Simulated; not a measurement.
# Lattice vibrations of Bi₂Se₃ along high-symmetry lines

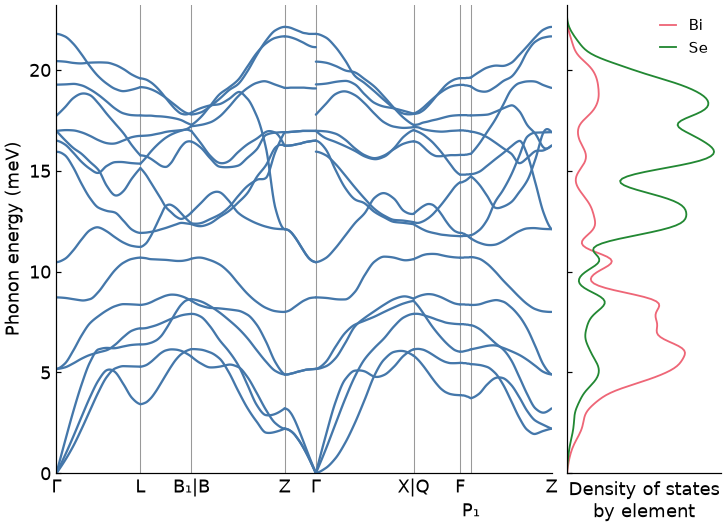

Paraguanajuatite (Bi₂Se₃), trigonal, space group R3̄m (No. 166); a = 4.130 Å and c = 28.615 Å. The plot shows phonons computed with PBEsol by linear response on a 3 × 3 × 3 mesh of wavevectors (a plane-wave cutoff of 420 eV and 12 × 12 × 12 k-points), at the computed lattice constants. The density of states is smoothed a little.

On the lines shown the spectrum ends at 22.1 meV, at Z. In the lowest 30 % of the frequency range Bi has 77 % of the density of states, in the highest quarter Se has 81 %. Half of the modes lie below 13.0 meV. At 300 K the thermal energy kT corresponds to 25.9 meV; the harmonic heat capacity then reaches 98 % of the classical 3R per mole of atoms. The zero-point energy comes to 18.6 meV per atom.

Cost of the run (DFPT phonons, PBEsol, Bi2Se3, 5 atoms, k-mesh 12×12×12, cutoff 420 eV, q-mesh 3×3×3): 1.7 min of wall time on 1 × NVIDIA GB200 with 16 threads of Arm Neoverse V2, shared host.
